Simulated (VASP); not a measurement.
## NiTe2 (Melonite): magnetic orders

Is NiTe2 (Melonite) a ferromagnet or an antiferromagnet at this level? The start is a cell from a database of measured crystal structures.

Calculated with VASP 6.6.1; PBE, DFT+U (Ni d 6 eV), spin-polarised, from parallel moments; plane waves and PAW (Ni, Te), in the first sound run; inputs show where later runs differ.

The database entry behind the starting cell differs from later determinations by our own check (c about 0.7 % long), so it need not match the best structure at ambient conditions.

## Step 1: The structure

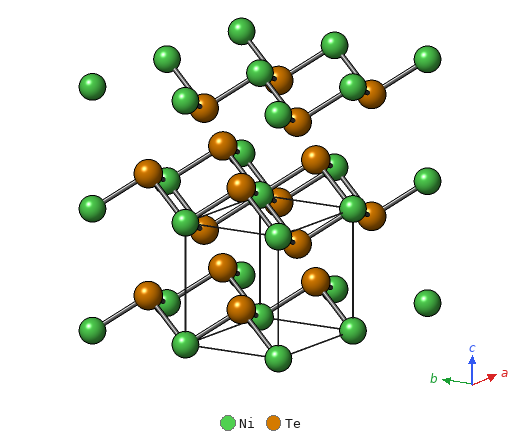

The cell as given, from a free direction (nickel green, tellurium orange). 2×2×2 cells are drawn. Bonds to atoms that aren't drawn are left out. Some periodic images of atoms are drawn too.

Coordinates:

```xyz
3
Lattice="3.8610 0.0000 0.0000 -1.9305 3.3437 0.0000 0.0000 0.0000 5.2970" Properties=species:S:1:pos:R:3 pbc="T T T"
Ni    0.0000    0.0000    0.0000
Te    0.0000    2.2291    1.3242
Te    1.9305    1.1146    3.9727
```

## Step 2: Magnetic order, 3 atoms, start order ferro

Each run starts from other signs of the moments at the same geometry and cutoff; gentle mixing helps it keep them. Any wave vector in a name is a fraction of the reciprocal vectors of the first cell as typed.

Contents of INCAR:

```
SYSTEM = NiTe2
PREC = Accurate
ENCUT = 350
EDIFF = 1E-06
NELM = 150
ISMEAR = -1
SIGMA = 0.1
LREAL = .FALSE.
ALGO = Normal
GGA = PE
NBANDS = 17
ISPIN = 2
MAGMOM = 2 0 0
LDAU = .TRUE.
LDAUTYPE = 2
LDAUL = 2 -1
LDAUU = 6 0
LDAUJ = 0 0
LDAUPRINT = 1
LASPH = .TRUE.
LMAXMIX = 4
LORBIT = 11
LWAVE = .FALSE.
LCHARG = .TRUE.
KPAR = 4
AMIX = 0.2
BMIX = 1E-04
AMIX_MAG = 0.8
BMIX_MAG = 1E-04
```

Contents of POSCAR:

```
NiTe2
1.0
    3.8610000000      0.0000000000      0.0000000000
   -1.9305000000      3.3437240840      0.0000000000
    0.0000000000      0.0000000000      5.2970000000
Ni Te
1 2
Direct
    0.0000000000      0.0000000000      0.0000000000
    0.3333333333      0.6666666667      0.2500000000
    0.6666666667      0.3333333333      0.7500000000
```

Contents of KPOINTS:

```
Automatic mesh
0
Gamma
8 8 6
0 0 0
```

PAW data sets: Ni and Te (PBE family, release 64).

The run is started by

```console
mpirun -np 4 vasp_std
```

Log:

```text
[banner, memory and clock lines left out]
running    4 mpi-ranks, on    1 nodes
 distrk:  each k-point on    1 cores,    4 groups
 distr:  one band on    1 cores,    1 groups

 POSCAR found type information on POSCAR NiTe
 POSCAR found :  2 types and       3 ions
 LDA part: xc-table for (Slater+PW92), standard interpolation
 POSCAR, INCAR and KPOINTS ok, starting setup
 FFT: planning ... GRIDC
 FFT: planning ... GRID_SOFT
 FFT: planning ... GRID
 WAVECAR not read
 entering main loop
       N       E                     dE             d eps       ncg     rms          rms(c)
DAV:   1     0.968234486209E+02    0.96823E+02   -0.72926E+03  3416   0.875E+02
DAV:   2    -0.278551064627E+01   -0.99609E+02   -0.96560E+02  3831   0.202E+02
DAV:   3    -0.823468314762E+01   -0.54492E+01   -0.53753E+01  4071   0.566E+01
DAV:   4    -0.833390182662E+01   -0.99219E-01   -0.99088E-01  4663   0.750E+00
DAV:   5    -0.833511540755E+01   -0.12136E-02   -0.12135E-02  4419   0.710E-01    0.127E+01
DAV:   6    -0.885326022542E+01   -0.51814E+00   -0.20689E+00  3865   0.239E+01    0.944E+00
DAV:   7    -0.885063464469E+01    0.26256E-02   -0.70548E-01  4218   0.179E+01    0.650E+00
DAV:   8    -0.890036963059E+01   -0.49735E-01   -0.30201E-01  4975   0.828E+00    0.342E+00
DAV:   9    -0.893299552244E+01   -0.32626E-01   -0.19075E-01  3957   0.788E+00    0.192E+00
DAV:  10    -0.894784570677E+01   -0.14850E-01   -0.32680E-02  4709   0.248E+00    0.102E+00
DAV:  11    -0.895652097906E+01   -0.86753E-02   -0.20812E-02  5203   0.188E+00    0.494E-01
DAV:  12    -0.895947210142E+01   -0.29511E-02   -0.11139E-02  5171   0.160E+00    0.303E-01
DAV:  13    -0.896152350259E+01   -0.20514E-02   -0.78846E-03  5237   0.142E+00    0.263E-01
DAV:  14    -0.896259740254E+01   -0.10739E-02   -0.28447E-03  5245   0.729E-01    0.203E-01
DAV:  15    -0.896421052018E+01   -0.16131E-02   -0.12816E-02  4746   0.197E+00    0.107E-01
DAV:  16    -0.896432265897E+01   -0.11214E-03   -0.70932E-03  5175   0.139E+00    0.677E-02
DAV:  17    -0.896463609706E+01   -0.31344E-03   -0.11530E-03  4452   0.488E-01    0.721E-02
DAV:  18    -0.896464855511E+01   -0.12458E-04   -0.20499E-04  5067   0.207E-01    0.487E-02
DAV:  19    -0.896465427715E+01   -0.57220E-05   -0.24928E-05  4245   0.433E-02    0.228E-02
DAV:  20    -0.896465540663E+01   -0.11295E-05   -0.29841E-06  1874   0.259E-02    0.193E-02
DAV:  21    -0.896465612579E+01   -0.71916E-06   -0.18682E-06  2172   0.332E-02
   1 F= -.89646561E+01 E0= -.89412952E+01  d E =-.467219E-01  mag=     0.4769
```

Run time: 14 s. Hardware: 4 MPI ranks of AMD EPYC 9R45, shared host; peak memory 0.68 GiB; 48 s of CPU time.

The logs omit lines about the potential files and the build; timing stands in the text.

Parts of OUTCAR (step 2):

```text
ion  position               nearest neighbor table
   1  0.000  0.000  0.000-   2 2.59   3 2.59   2 2.59   3 2.59   3 2.59   2 2.59
   2  0.333  0.667  0.250-   1 2.59   1 2.59   1 2.59   3 3.46   3 3.46   3 3.46   3 3.46   3 3.46
                             3 3.46
   3  0.667  0.333  0.750-   1 2.59   1 2.59   1 2.59   2 3.46   2 3.46   2 3.46   2 3.46   2 3.46
                             2 3.46

  LATTYP: Found a hexagonal cell.
 ALAT       =     3.8610000000
 C/A-ratio  =     1.3719243719

 Subroutine GETGRP returns: Found 12 space group operations
 (whereof 12 operations were pure point group operations)

The static configuration has the point symmetry D_3d.

 Found     50 irreducible k-points:

   k-points           NKPTS =     50   k-points in BZ     NKDIM =     50   number of bands    NBANDS=     17

   dimension x,y,z NGX =    24 NGY =   24 NGZ =   32
   dimension x,y,z NGXF=    48 NGYF=   48 NGZF=   64

   ENCUT  =  350.0 eV  25.72 Ry    5.07 a.u.   5.89  5.89  8.08*2*pi/ulx,y,z

   NELECT =      22.0000    total number of electrons

 k-points in reciprocal lattice and weights: Automatic mesh
   0.00000000  0.00000000  0.00000000       0.003
   0.12500000  0.00000000  0.00000000       0.016
   0.25000000  0.00000000  0.00000000       0.016
   0.37500000 -0.00000000  0.00000000       0.016
   0.50000000  0.00000000  0.00000000       0.008
   0.12500000  0.12500000  0.00000000       0.016
   0.25000000  0.12500000  0.00000000       0.031
   0.37500000  0.12500000  0.00000000       0.031
   0.25000000  0.25000000  0.00000000       0.016
[...]
0.25000000  0.25000000  0.50000000       0.016
   0.37500000  0.25000000  0.50000000       0.016

atom =   1  type =  1  l = 2

 onsite density matrix

spin component  1

  0.9286  0.0000 -0.0000  0.0222  0.0000
  0.0000  0.9160 -0.0000 -0.0000  0.0222
 -0.0000 -0.0000  0.9430  0.0000 -0.0000
  0.0222 -0.0000  0.0000  0.9160  0.0000
  0.0000  0.0222 -0.0000  0.0000  0.9286

spin component  2

  0.8159 -0.0000 -0.0000  0.1749 -0.0000
 -0.0000  0.6986 -0.0000  0.0000  0.1749
 -0.0000 -0.0000  0.9397 -0.0000 -0.0000
  0.1749  0.0000 -0.0000  0.6986 -0.0000
 -0.0000  0.1749 -0.0000 -0.0000  0.8159

 occupancies and eigenvectors

  o =  0.5728  v =  0.0000  0.0000  0.0000  0.0000  0.0000  0.0000 -0.8118  0.0000 -0.0000  0.5840      0.0000  0.0000  0.0000  0.0000  0.0000  0.0000  0.0000  0.0000  0.0000  0.0000
  o =  0.5728  v =  0.0000  0.0000  0.0000  0.0000  0.0000  0.5840  0.0000 -0.0000 -0.8118 -0.0000      0.0000  0.0000  0.0000  0.0000  0.0000  0.0000  0.0000  0.0000  0.0000  0.0000
  o =  0.8993  v =  0.0000  0.7974 -0.0000 -0.0000 -0.6035  0.0000  0.0000  0.0000  0.0000  0.0000      0.0000  0.0000  0.0000  0.0000  0.0000  0.0000  0.0000  0.0000  0.0000  0.0000
  o =  0.8993  v = -0.6035  0.0000 -0.0000  0.7974  0.0000  0.0000  0.0000  0.0000  0.0000  0.0000      0.0000  0.0000  0.0000  0.0000  0.0000  0.0000  0.0000  0.0000  0.0000  0.0000
  o =  0.9397  v =  0.0000  0.0000  0.0000  0.0000  0.0000  0.0000  0.0000  1.0000  0.0000  0.0000      0.0000  0.0000  0.0000  0.0000  0.0000  0.0000  0.0000  0.0000  0.0000  0.0000
  o =  0.9417  v =  0.0000  0.0000  0.0000  0.0000  0.0000 -0.0000 -0.5840  0.0000 -0.0000 -0.8118      0.0000  0.0000  0.0000  0.0000  0.0000  0.0000  0.0000  0.0000  0.0000  0.0000
  o =  0.9417  v =  0.0000  0.0000  0.0000  0.0000  0.0000  0.8118 -0.0000  0.0000  0.5840 -0.0000      0.0000  0.0000  0.0000  0.0000  0.0000  0.0000  0.0000  0.0000  0.0000  0.0000
  o =  0.9430  v =  0.0000  0.0000  1.0000  0.0000  0.0000  0.0000  0.0000  0.0000  0.0000  0.0000      0.0000  0.0000  0.0000  0.0000  0.0000  0.0000  0.0000  0.0000  0.0000  0.0000
  o =  0.9453  v =  0.0000 -0.6035  0.0000  0.0000 -0.7974  0.0000  0.0000  0.0000  0.0000  0.0000      0.0000  0.0000  0.0000  0.0000  0.0000  0.0000  0.0000  0.0000  0.0000  0.0000
  o =  0.9453  v = -0.7974 -0.0000  0.0000 -0.6035 -0.0000  0.0000  0.0000  0.0000  0.0000  0.0000      0.0000  0.0000  0.0000  0.0000  0.0000  0.0000  0.0000  0.0000  0.0000  0.0000

 average (electrostatic) potential at core
       1 -82.7485       2 -86.9168       3 -86.9168

 E-fermi :   7.9196

 spin component 1
 k-point     1 :       0.0000    0.0000    0.0000
  band No.  band energies     occupation
    ...
      4       2.9960      1.00000
      5       2.9960      1.00000
      6       3.9816      1.00000
      7       3.9816      1.00000
      8       4.7185      1.00000
      9       8.3804      0.00987
     10       8.3804      0.00987
     11       8.4353      0.00573
     12       8.4353      0.00573
     13      10.3988      0.00000
    ...

 k-point     2 :       0.1250    0.0000    0.0000
  band No.  band energies     occupation
    ...
      6       3.9284      1.00000
      7       3.9616      1.00000
      8       4.6947      1.00000
      9       6.7330      0.99999
     10       7.3753      0.99569
     11       8.2467      0.03658
     12       9.1966      0.00000
     13      10.0980      0.00000
     14      12.5674      0.00000
     15      13.6752      0.00000
    ...

 k-point     3 :       0.2500    0.0000    0.0000
  band No.  band energies     occupation
    ...
      7       3.9403      1.00000
      8       4.5684      1.00000
      9       5.1427      1.00000
     10       6.3818      1.00000
     11       7.0374      0.99985
     12       9.1888      0.00000
     13       9.5368      0.00000
     14      11.9493      0.00000
     15      14.6641      0.00000
     16      14.7600      0.00000
    ...

 k-point     4 :       0.3750   -0.0000    0.0000
  band No.  band energies     occupation
    ...
      7       4.0126      1.00000
      8       4.4212      1.00000
      9       4.7082      1.00000
     10       5.6017      1.00000
     11       5.7751      1.00000
     12       7.9762      0.36210
     13       9.5887      0.00000
     14      11.2870      0.00000
     15      14.0308      0.00000
     16      14.1460      0.00000
    ...

 k-point     5 :       0.5000    0.0000    0.0000
  band No.  band energies     occupation
    ...
      8       4.4389      1.00000
      9       4.7918      1.00000
     10       4.8294      1.00000
     11       5.2574      1.00000
     12       7.3432      0.99687
     13       9.5807      0.00000
     14      11.0777      0.00000
     15      13.8301      0.00000
     16      13.9119      0.00000
     17      14.3380      0.00000

 k-point     6 :       0.1250    0.1250    0.0000
  band No.  band energies     occupation
    ...
      6       3.8546      1.00000
      7       3.8795      1.00000
      8       4.6269      1.00000
      9       5.7110      1.00000
     10       5.9083      1.00000
     11       8.4431      0.00530
     12       8.6273      0.00084
     13       9.5769      0.00000
     14      13.0158      0.00000
     15      13.3331      0.00000
    ...

  Total        0.2800378      0.2800378      0.2190842      0.0000000     -0.0000000      0.0000000
  in kB        6.5609544      6.5609544      5.1328841      0.0000000     -0.0000000      0.0000000
  external PRESSURE =       6.0849310 kB  Pullay stress =       0.0000000 kB

  energy-cutoff  :      350.00
  volume of cell :       68.38
      direct lattice vectors                 reciprocal lattice vectors
     3.861000000  0.000000000  0.000000000     0.259000259  0.149533869  0.000000000
    -1.930500000  3.343724084  0.000000000     0.000000000  0.299067739  0.000000000
     0.000000000  0.000000000  5.297000000     0.000000000  0.000000000  0.188786105

 POSITION                                       TOTAL-FORCE (eV/Angst)
 -----------------------------------------------------------------------------------
      0.00000      0.00000      0.00000         0.000000      0.000000      0.000000
     -0.00000      2.22915      1.32425         0.000000     -0.000000      0.072941
      1.93050      1.11457      3.97275        -0.000000      0.000000     -0.072941
 -----------------------------------------------------------------------------------
    total drift:                               -0.000000      0.000000      0.000000

  FREE ENERGIE OF THE ION-ELECTRON SYSTEM (eV)
  ---------------------------------------------------
  free  energy   TOTEN  =        -8.9646561258 eV

  energy  without entropy=       -8.9179342698  energy(sigma->0) =       -8.94129520

 total charge
# of ion       s       p       d       tot
------------------------------------------
    1        0.416   0.467   8.570   9.454
    2        1.403   1.870   0.054   3.327
    3        1.403   1.870   0.054   3.327
--------------------------------------------------
tot          3.223   4.206   8.679  16.107

 magnetization (x)
# of ion       s       p       d       tot
------------------------------------------
    1        0.002  -0.005   0.665   0.662
    2        0.007  -0.074   0.000  -0.067
    3        0.007  -0.074   0.000  -0.067
--------------------------------------------------
tot          0.016  -0.152   0.665   0.529

[... 6 further parts left out ...]
```

The cell holds one magnetic atom, so no antiferromagnetic order fits into it. The k-mesh is coarse for a metal. A U on the itinerant d states of such a compound is hard to justify; it moves the bands at the Fermi level and favours large moments.

Numbers from this step:

```yaml
electronic_cycles: 21
electrons: 22
free_energy_toten: -8.965 eV
energy_at_zero_smearing: -8.941 eV
fermi_energy: 7.920 eV
moment_of_the_cell_from_the_last_line_of_the_log: 0.48 μB
metallic: yes
```

Spin moment in the PAW sphere by atom:

```csv
atom,spin moment in the PAW sphere (μB)
Ni1,0.662
Te2,-0.067
Te3,-0.067
```

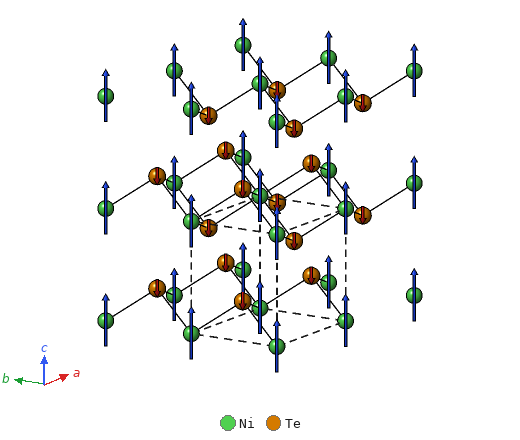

Spin moment in the PAW sphere as arrows, the longest 0.662 μB. Up and down stand for the sign. Arrows give size and sign along the axis of quantisation, drawn up and down the page. Each arrow also spans its atom, so small moments look longer than they are. The two directions have two colours. Bonds to atoms that aren't drawn are left out. 2×2×2 cells are drawn. Some periodic images of atoms are drawn too.

Force by atom:

```csv
atom,x (eV/Å),y (eV/Å),z (eV/Å),size
Ni1,0.0000,0.0000,0.0000,0.0000
Te2,0.0000,0.0000,0.0729,0.0729
Te3,0.0000,0.0000,-0.0729,0.0729
```

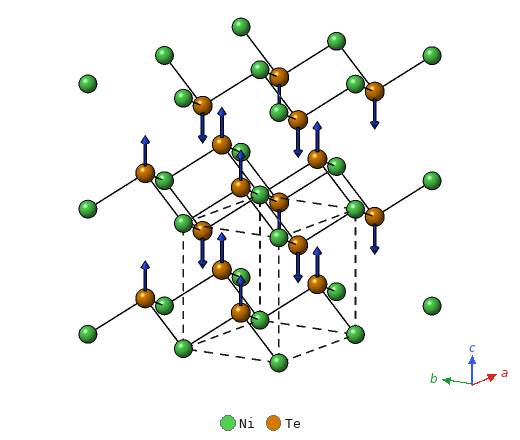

Force as arrows, the longest 0.0729 eV/Å. Bonds to atoms that aren't drawn are left out. 2×2×2 cells are drawn. Some periodic images of atoms are drawn too.

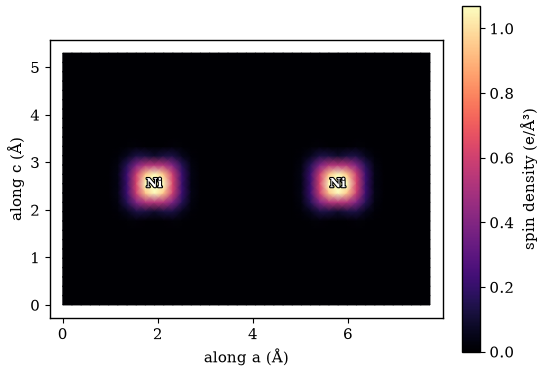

Spin density in the ac plane at fractional y = 0.000, with atoms of Ni within 0.2 Å of it. The map starts off the cell's origin, so that atoms lie inside it.

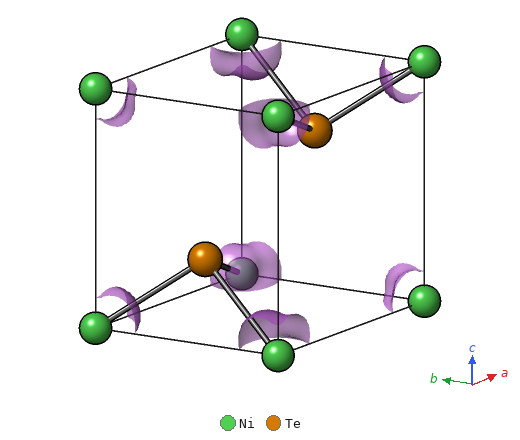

Surface of spin density = 0.022 e/Å³, which holds about 70 % of the integral of its size. Bonds to atoms that aren't drawn are left out.

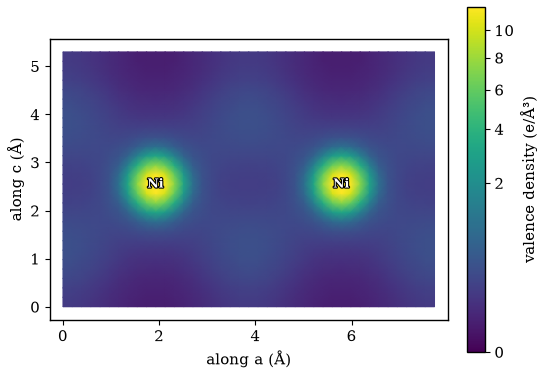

Valence density in the ac plane at fractional y = 0.000, with atoms of Ni within 0.2 Å of it. It is the smooth field of the valence electrons, not physical close to the nuclei. The map starts off the cell's origin, so that atoms lie inside it. The colour scale is stretched toward low values.

The largest moment at the end is 0.66 μB, and the moments of the cell sum to 0.48 μB.

(Continued in part 2 of 4.)

[Lines on the potential files, build, host, timing and source positions are cut from VASP's logs without a mark.]

[Logs are printed without paths, hosts, clocks, repeated set-up lines and the standing remarks that a program may print on its own settings, such as how far it seeks lower states.]

[Hosts, paths, dates, database ids (printed as entryN), source tags and the programs' standing remarks are cut or masked in the printed files.]

[Runs that stopped without an error message from VASP are left out.]

[In band tables of VASP the shares of atoms and orbitals are scaled to a sum of 1 inside the atoms' spheres.]
